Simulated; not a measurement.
Single-point calculation of Ti$_{2}$O

System: Ti$_{2}$O (slab, 15 atoms in the cell).
Method: DFT, PBE, dispersion d3bj, plane waves, PAW, no spin polarisation.

The structure derives from an entry of the Crystallography Open Database. Figures and captions count atoms from 1; the log counts them from 0 in places.

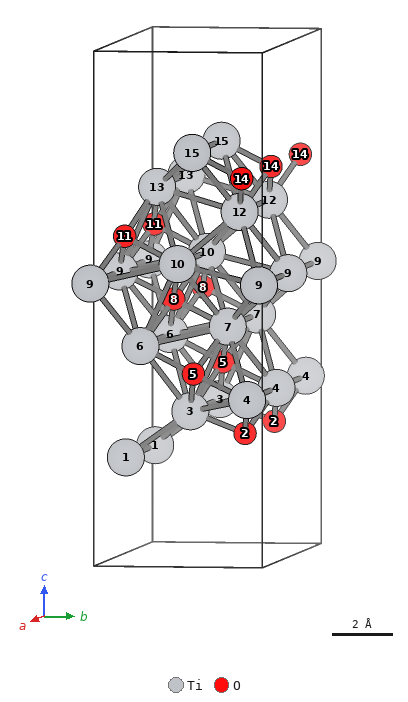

*The structure as given in the input (ball-and-stick view of the 2 × 1 repeat of the cell, with the vacuum cut short, seen slightly off an axis; atoms are numbered from 1 in the order of the input). An atom can appear more than once, as a periodic image.*

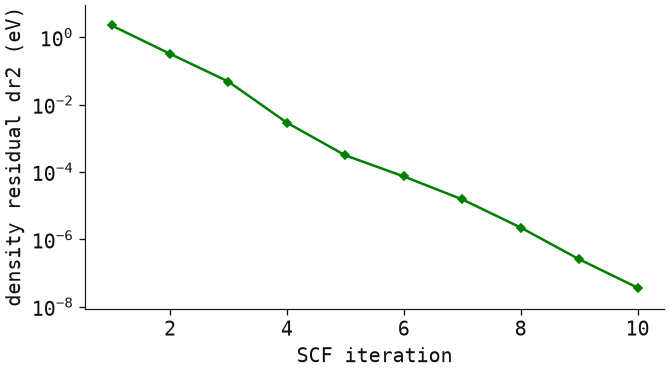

*Convergence of the self-consistent field: density residual dr2 against the SCF iteration.*

The residual falls at every step.

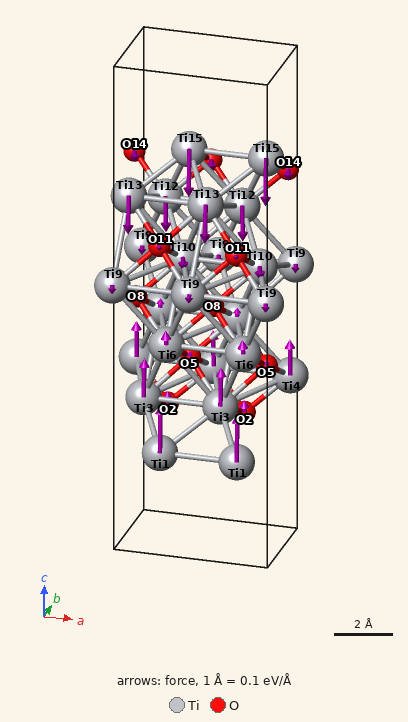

*Forces on the atoms as pink arrows (ball-and-stick view of the 2 × 1 repeat of the cell, with the vacuum cut short, seen slightly off an axis; atoms are numbered from 1 in the order of the input).*

The largest act on Ti1, Ti15 (0.17 eV/Å); Ti3, Ti13 (0.14 eV/Å); Ti4, Ti12 (0.13 eV/Å); Ti6, Ti10 (0.05 eV/Å). The geometry is not a stationary point of this energy.

These pictures come from the run below.

Input file
```yaml
crystal:
  lattice:
    - [2.978970545, 0.0, 0.0]
    - [-1.4894852725, 5.4540474784, 0.0]
    - [0.0, 0.0, 25.9126381594]
  atoms:
    - { symbol: Ti, position: [0.5565871118, 0.1132217439, 0.2992092082] }
    - { symbol: O, position: [0.3960546542, 0.7920914306, 0.3295122492] }
    - { symbol: Ti, position: [0.2183362378, 0.4367285885, 0.3547004436] }
    - { symbol: Ti, position: [0.9503323614, 0.9007053659, 0.3819873233] }
    - { symbol: O, position: [0.7760039988, 0.5519898876, 0.4123655968] }
    - { symbol: Ti, position: [0.6040066002, 0.2080551304, 0.445316108] }
    - { symbol: Ti, position: [0.3399646073, 0.6798083793, 0.4675729962] }
    - { symbol: O, position: [0.164381118, 0.3287622937, 0.499999681] }
    - { symbol: Ti, position: [0.9887967657, 0.9777143429, 0.5324265226] }
    - { symbol: Ti, position: [0.7247547455, 0.4494676908, 0.5546836417] }
    - { symbol: O, position: [0.5527570881, 0.1055323091, 0.5876343777] }
    - { symbol: Ti, position: [0.3784284052, 0.7568161591, 0.6180127068] }
    - { symbol: Ti, position: [0.1104243726, 0.2207925149, 0.6452999508] }
    - { symbol: O, position: [0.9327063399, 0.8654305373, 0.6704882556] }
    - { symbol: Ti, position: [0.77217395, 0.544300339, 0.7007909385] }
basis:
  ecutwfc: 420
kpoints:
  mp_grid: { grid: [12, 7, 1] }
hamiltonian:
  xc: pbe
  dispersion: d3bj
scf:
  occupations: { method: gaussian, width: 0.1 }
output:
  forces: true
  eigenvalues: true
efield:
  axis: 3
  dipole_correction: true
  ramp_width: 0.04
```

Launched with:
```bash
dft run input.yaml --threads 2 --pin off --max-ram 5120MiB --backend cpu --events-out ev --progress --plain --runs-dir out
```

The program's output
```
Engine: dft, x86_64-unknown-linux-gnu
Pseudopotentials: kind: paw
Pseudopotential: Ti, paw, valence charge 12, recommended cutoff 420 eV (normal), Ti.paw
Pseudopotential: O, paw, valence charge 6, recommended cutoff 420 eV (normal), O.paw
Functional definition: PBE
  parameter kappa = 0.804
  parameter beta = 0.06672455060314922
  exchange = pbe_x(kappa = kappa, mu = beta*pi^2/3)
  correlation = pbe_c(beta = beta)
Crystal: 15 atoms, lattice volume = 421.014 Å³
Basis set: ecut = 420 eV, 8193 PW (Γ), exchange–correlation on 40×80×360 points (8 copies of the dense FFT grid, shifted against one another)
Bands: 90, of which v1, the nominal top of the filled ones, is band 75 counted from 1 (74 counted from 0)
Symmetry: 1 space group operations
k-points: 43 of 84 (time reversal used)
Non-local potential: Ti, projectors of the file, l = 0: 3, l = 1: 2, l = 2: 3, l = 3: 1
Non-local potential: O, projectors of the file, l = 0: 2, l = 1: 2, l = 2: 1
PAW form: soft (Blöchl's): semilocal exchange-correlation on the pseudo side does not see the compensation charge
PAW one-centre angular grid: Ti, 590 points (default); XC on 64 Gauss nodes
PAW one-centre angular grid: O, 110 points (default); XC on 64 Gauss nodes
Initial density: superposition of atomic densities (neutral atoms: chi_scale 0, normalization atom), corrected by the library's trained network
Initial wavefunctions: pseudopotential atomic-orbital guess
Functional: x = pbe(κ = 0.804, μ = 0.2195149727645171), c = pbe(β = 0.06672455060314922)
SCF iter   1: F=—  HF=-27849.460826 eV  |F-HF|=—  |Δ(HF+E_count)|=         —  Δρ=1.05e-2  dr2=2.22e0  ethr=1.77e-3  p=-0.000 e·Å  D=-4.25e-7 V/Å  ΔV_dip=0.00 eV  dr2_dipole=2.15e-7  V_vac-E_F(+/−)=3.23/3.23 eV  ⟨swp⟩=8.3  Hψ=17371  notcnv=0
efield: sawtooth ramp at fractional position 0.9800 (placed from the atoms, in the widest stretch of the axis that holds none; the zero of the levels goes with the place), width 0.0400; the density the first Hamiltonian is built on has a dipole p = -0.000 e·Å; the dipole correction subtracts the counter field D = -4.25e-7 V/Å, which shifts the + side's vacuum level by +0.00 eV against the − side's; the planar-averaged density in the ramp window peaks in size at 1.9e-5 e/Å³
preconditioner: auto → LDOS  [metal: Δε(μ)=0.007 eV  Ē_g=7.207 eV  σ=0.100 eV  W_gap=0.04  n_scr=72 (ndim 8)  ℏωp=15.1 eV  f_vac=0.501  D(μ)=9.55/eV (n_scr^D=42)  β→1.0]
SCF iter   2: F=—  HF=-27849.378540 eV  |F-HF|=—  |Δ(HF+E_count)|=   8.23e-2  Δρ=5.32e-3  dr2=3.20e-1  ethr=1.48e-3  p=0.000 e·Å  D=1.88e-5 V/Å  ΔV_dip=-0.00 eV  dr2_dipole=7.41e-7  V_vac-E_F(+/−)=3.06/3.06 eV  ⟨swp⟩=2.0  Hψ=5181  notcnv=0  defer=292
SCF iter   3: F=—  HF=-27849.362361 eV  |F-HF|=—  |Δ(HF+E_count)|=   1.62e-2  Δρ=1.90e-3  dr2=4.78e-2  ethr=2.14e-4  p=0.000 e·Å  D=2.10e-5 V/Å  ΔV_dip=-0.00 eV  dr2_dipole=1.62e-5  V_vac-E_F(+/−)=3.09/3.09 eV  ⟨swp⟩=2.8  Hψ=6388  notcnv=0  defer=292
SCF iter   4: F=—  HF=-27849.359378 eV  |F-HF|=—  |Δ(HF+E_count)|=   2.98e-3  Δρ=4.79e-4  dr2=2.89e-3  ethr=3.19e-5  p=0.000 e·Å  D=2.06e-6 V/Å  ΔV_dip=-0.00 eV  dr2_dipole=1.31e-6  V_vac-E_F(+/−)=3.06/3.06 eV  ⟨swp⟩=2.0  Hψ=4259  notcnv=0  defer=292
SCF iter   5: F=—  HF=-27849.359445 eV  |F-HF|=—  |Δ(HF+E_count)|=   6.70e-5  Δρ=1.94e-4  dr2=3.10e-4  ethr=1.93e-6  p=0.000 e·Å  D=5.25e-6 V/Å  ΔV_dip=-0.00 eV  dr2_dipole=9.39e-7  V_vac-E_F(+/−)=3.04/3.04 eV  ⟨swp⟩=2.0  Hψ=4804  notcnv=0  defer=292
SCF iter   6: F=—  HF=-27849.359494 eV  |F-HF|=—  |Δ(HF+E_count)|=   4.86e-5  Δρ=9.32e-5  dr2=7.33e-5  ethr=2.07e-7  p=0.000 e·Å  D=2.37e-6 V/Å  ΔV_dip=-0.00 eV  dr2_dipole=7.80e-7  V_vac-E_F(+/−)=3.03/3.03 eV  ⟨swp⟩=2.5  Hψ=5142  notcnv=0  defer=292
SCF iter   7: F=—  HF=-27849.359226 eV  |F-HF|=—  |Δ(HF+E_count)|=   2.68e-4  Δρ=4.17e-5  dr2=1.53e-5  ethr=4.89e-8  p=0.000 e·Å  D=1.63e-6 V/Å  ΔV_dip=-0.00 eV  dr2_dipole=2.89e-7  V_vac-E_F(+/−)=3.03/3.03 eV  ⟨swp⟩=2.7  Hψ=4924  notcnv=0  defer=292
SCF iter   8: F=—  HF=-27849.359227 eV  |F-HF|=—  |Δ(HF+E_count)|=   1.81e-6  Δρ=1.62e-5  dr2=2.23e-6  ethr=1.02e-8  p=0.000 e·Å  D=1.29e-6 V/Å  ΔV_dip=-0.00 eV  dr2_dipole=8.36e-9  V_vac-E_F(+/−)=3.03/3.03 eV  ⟨swp⟩=2.3  Hψ=4532  notcnv=0  defer=292
SCF iter   9: F=—  HF=-27849.359228 eV  |F-HF|=—  |Δ(HF+E_count)|=   4.68e-7  Δρ=5.80e-6  dr2=2.56e-7  ethr=1.49e-9  p=0.000 e·Å  D=6.16e-7 V/Å  ΔV_dip=-0.00 eV  dr2_dipole=3.97e-9  V_vac-E_F(+/−)=3.02/3.02 eV  ⟨swp⟩=2.4  Hψ=4784  notcnv=0  defer=292
SCF iter  10: F=-27849.359228 eV  HF=-27849.359228 eV  |F-HF|=7.38e-9  |Δ(HF+E_count)|=   1.77e-7  Δρ=2.50e-6  dr2=3.66e-8  ethr=6.67e-11  p=0.000 e·Å  D=2.18e-7 V/Å  ΔV_dip=-0.00 eV  dr2_dipole=3.87e-11  V_vac-E_F(+/−)=3.02/3.02 eV  ⟨swp⟩=16.9  Hψ=17433  notcnv=0
SCF 1 converged in 10 iterations: F = -27849.359228 eV  dr2 = 3.66e-8
  greatest PAW one-centre occupation: 0.999 electrons in one spin orbital (limit 2), on the Ti atom at site 3 (counted from 0), in its partial waves of l = 0
SCF converged after 10 iterations
Free energy (F): -27849.359228 eV
Harris-Foulkes:  -27849.359228 eV  (|F-HF|=7.38e-9)
Internal energy: -27849.305275 eV  (E = F + TS)
E sigma→0 (E₀):  -27849.332252 eV
Entropy (-TS):   -0.053953 eV (-3.597 meV/atom)
Fermi energy:    4.883266 eV
Dipole field:    D = 0.000006 V/Å  (p = 0.000014 e·Å, saw-weighted, corrected)
Work function:   Φ+ = 3.0246 eV   Φ− = 3.0248 eV
Levels:          The Fermi level and band energies are counted from a zero that moves with the ramp; work functions are not
--- Per-component energies (eV) ---
  E_band       = -2839.928312
  E_kinetic    = 3608.849751
  E_local      = -181813.352210  (includes V_loc(G=0)·N_el)
  E_nonlocal   = 319.063396
  E_hartree    = 89313.215494
  E_xc         = -1346.837094
  E_vxc        = -1694.959814  (∫ρ·V_xc dr)
  E_paw        = -11266.027632  (= ΣΔE_a)
  E_vpaw       = -1885.986099  (= ΣTr[D̂ρ^β])
  E_aug_tail   = 0.013354  (compensation charges beyond the density's cutoff)
  E_efield     = 0.000000  (sawtooth field / dipole correction)
  E_vefield    = 0.000000  (∫n·V_field dr)
  E_ewald      = 73341.385825
  E_disp       = -5.616159  (pairwise vdW)
  E_smearing   = -0.053953  (= −TS)
  E_closure    = -0.000000  (closes the sum)
  Σ components = -27849.359228   (vs F -27849.359228, Δ=0.00e0)
--- Forces (eV/Å), atoms counted from 1 ---
  atom   1  Ti     0.00002355     0.00492526     0.17201623
  atom   2  O      0.00006487    -0.00420950     0.04418841
  atom   3  Ti    -0.00013633     0.00721858     0.13834161
  atom   4  Ti     0.00001709    -0.00454890     0.12998637
  atom   5  O      0.00001857     0.00244744     0.01695675
  atom   6  Ti    -0.00006900    -0.00663958     0.05206376
  atom   7  Ti     0.00009902     0.00274104     0.03228198
  atom   8  O     -0.00000005    -0.00005875     0.00005512
  atom   9  Ti    -0.00009983    -0.00272578    -0.03222506
  atom  10  Ti     0.00007039     0.00659943    -0.05201827
  atom  11  O     -0.00001834    -0.00244607    -0.01698694
  atom  12  Ti    -0.00001725     0.00461666    -0.12997939
  atom  13  Ti     0.00013584    -0.00719761    -0.13841741
  atom  14  O     -0.00006472     0.00421351    -0.04428454
  atom  15  Ti    -0.00002416    -0.00495030    -0.17198656
  max |Σ_I F_I| component: 1.46e-5 eV/Å
--- Band table (eV; the first three rows and the last of 43) ---
  k-point 0: bands = ["-52.2651", "-52.2436", "-52.2163", "-52.2066", "-52.1498", "-52.1131", "-52.1099", "-52.1043", "-52.0600", "-52.0552", "-28.8738", "-28.7946", "-28.7903", "-28.7781", "-28.7416", "-28.6856", "-28.6657", "-28.5954", "-28.5274", "-28.5014", "-28.4359", "-28.4127", "-28.4100", "-28.3732", "-28.3594", "-28.3294", "-28.3189", "-28.2979", "-28.2738", "-28.2712", "-28.2531", "-28.2513", "-28.2275", "-28.2151", "-28.2121", "-28.1848", "-28.1693", "-28.1664", "-28.0925", "-28.0910", "-16.0782", "-15.8721", "-15.7781", "-14.8121", "-14.8120", "-3.0281", "-2.5718", "-2.5411", "-2.2326", "-2.0369", "-1.8870", "-1.3370", "-1.2314", "-1.1560", "-1.1025", "-1.0332", "-1.0182", "-0.9190", "0.0527", "0.0536", "1.4336", "1.8437", "2.4059", "3.0277", "3.2247", "3.4343", "3.4864", "3.6483", "4.0977", "4.2069", "4.3646", "4.5106", "4.8354", "4.9408", "5.0315", "5.1137", "5.2189", "5.3733", "5.5994", "5.6547", "5.6965", "5.7519", "5.7886", "5.8639", "5.9229", "5.9281", "6.1295", "6.1623", "6.2000", "6.2176"]
  k-point 1: bands = ["-52.2621", "-52.2419", "-52.2155", "-52.2070", "-52.1535", "-52.1168", "-52.1119", "-52.1031", "-52.0586", "-52.0536", "-28.8556", "-28.8145", "-28.7773", "-28.7647", "-28.7198", "-28.6817", "-28.6686", "-28.5969", "-28.5344", "-28.5112", "-28.4253", "-28.4228", "-28.4142", "-28.3868", "-28.3601", "-28.3221", "-28.3180", "-28.2942", "-28.2908", "-28.2806", "-28.2508", "-28.2462", "-28.2321", "-28.2130", "-28.2098", "-28.1880", "-28.1707", "-28.1646", "-28.0941", "-28.0927", "-16.0723", "-15.8716", "-15.7781", "-14.8109", "-14.8108", "-3.0338", "-2.6429", "-2.5207", "-2.2547", "-2.0273", "-1.8876", "-1.3407", "-1.2561", "-1.1782", "-1.0977", "-1.0341", "-0.9960", "-0.9107", "0.0538", "0.0551", "1.5782", "1.9206", "2.4102", "2.8740", "3.2267", "3.2690", "3.5679", "3.7517", "4.0608", "4.2471", "4.3319", "4.4797", "4.6925", "4.8438", "5.0667", "5.1892", "5.2849", "5.3888", "5.5815", "5.6346", "5.6511", "5.7587", "5.7711", "5.8433", "5.9442", "6.0032", "6.0920", "6.1927", "6.2288", "6.3702"]
  k-point 2: bands = ["-52.2542", "-52.2380", "-52.2139", "-52.2087", "-52.1618", "-52.1237", "-52.1160", "-52.1015", "-52.0558", "-52.0505", "-28.8261", "-28.8068", "-28.7668", "-28.7351", "-28.7170", "-28.6660", "-28.6423", "-28.5933", "-28.5557", "-28.5271", "-28.4461", "-28.4421", "-28.4038", "-28.4018", "-28.3681", "-28.3380", "-28.3211", "-28.3109", "-28.2957", "-28.2816", "-28.2500", "-28.2348", "-28.2316", "-28.2250", "-28.2049", "-28.1808", "-28.1745", "-28.1657", "-28.0981", "-28.0968", "-16.0589", "-15.8706", "-15.7781", "-14.8081", "-14.8079", "-3.0420", "-2.7705", "-2.4978", "-2.3112", "-2.0199", "-1.8805", "-1.3487", "-1.3021", "-1.2210", "-1.0858", "-1.0376", "-0.9500", "-0.8899", "0.0566", "0.0580", "1.8995", "2.0897", "2.4396", "2.6546", "3.0957", "3.2214", "3.5593", "3.7644", "3.9288", "4.2491", "4.3495", "4.4624", "4.5344", "4.8289", "5.1366", "5.2907", "5.3588", "5.4000", "5.4200", "5.5003", "5.7376", "5.7938", "5.8020", "5.8692", "5.9291", "6.0348", "6.0975", "6.1687", "6.2472", "6.3169"]
  k-point 42: bands = ["-52.1962", "-52.1860", "-52.1695", "-52.1695", "-52.1035", "-52.1032", "-52.0915", "-52.0915", "-52.0461", "-52.0461", "-28.8298", "-28.8015", "-28.7825", "-28.7589", "-28.7458", "-28.7327", "-28.6799", "-28.6603", "-28.6215", "-28.6117", "-28.5490", "-28.5245", "-28.5169", "-28.4897", "-28.4749", "-28.4553", "-28.4308", "-28.3860", "-28.3733", "-28.3562", "-28.3490", "-28.3377", "-28.3188", "-28.3088", "-28.2851", "-28.2771", "-28.2656", "-28.2530", "-28.2070", "-28.2062", "-15.7629", "-15.6494", "-15.6477", "-14.5975", "-14.5975", "-3.1506", "-3.1354", "-2.9207", "-2.1871", "-2.0058", "-1.9687", "-1.9158", "-1.8926", "-1.8148", "-1.3207", "-1.2576", "-1.1023", "-1.0759", "-0.4525", "-0.4432", "2.7062", "3.1374", "3.2904", "3.5084", "3.5973", "3.6606", "3.7327", "3.7712", "3.7944", "4.1230", "4.2029", "4.2703", "4.4224", "4.4827", "4.6685", "4.8223", "5.0454", "5.3253", "5.6918", "6.0037", "6.0906", "6.1171", "6.4105", "6.4950", "6.5402", "6.6467", "6.7123", "6.8138", "6.9592", "7.0550"]
```

Summary

| quantity | value |
| --- | --- |
| outcome | converged |
| electrons treated | 150 |
| free energy | −27849.3592 eV |
| Fermi energy | 4.883 eV |
| gap on the k-point mesh | none (metallic) |
| largest force (length of the vector) | 0.172 eV/Å |
| hardware | 2 threads of Intel Xeon @ 2.50GHz (Skylake/Cascade Lake), 32 GiB of memory available, shared host |
| wall time | 94 s (CPU time 3.1 min) |
| peak memory | 1.5 GiB |

Notes

Settings chosen away from the usual ones: hamiltonian.dispersion set to d3bj.
